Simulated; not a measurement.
# Lattice thermal conductivity of SiC from first principles

Moissanite 3C (SiC), cubic, space group F4̄3m (No. 216); a = 4.357 Å. r²SCAN force constants from the program, at the computed lattice constants; third-order terms from a 4 × 4 × 4 supercell, between atoms up to 4.5 Å apart, 25 × 25 × 25 phonon wavevectors.

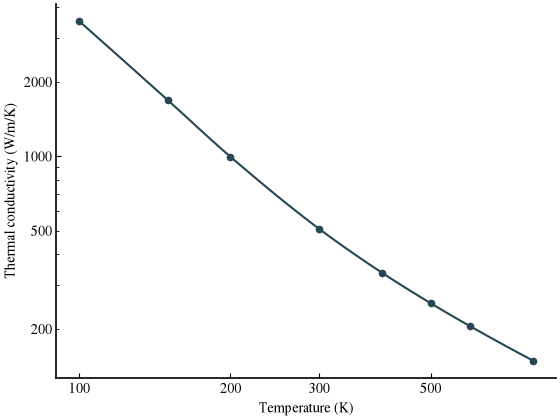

At 300 K the lattice conducts 510 W/m/K. Three-phonon scattering and scattering by natural isotopes are included in the relaxation-time approximation, which counts normal processes as resistive and so tends to lie low. Four-phonon processes, which would lower the values, aren't included, nor are surfaces and defects, which limit real samples at low temperature.

Cost of the run (finite-displacement phonons and thermal conductivity, r2SCAN, SiC, 2 atoms in the unit cell, k-mesh 12×12×12, cutoff 500 eV, supercell 4×4×4, third-order supercell 4×4×4, dense mesh 25×25×25): 12 min of wall time on 1 × NVIDIA GB200 (shared by up to 2 runs) with 18 threads of Arm Neoverse V2, shared host.
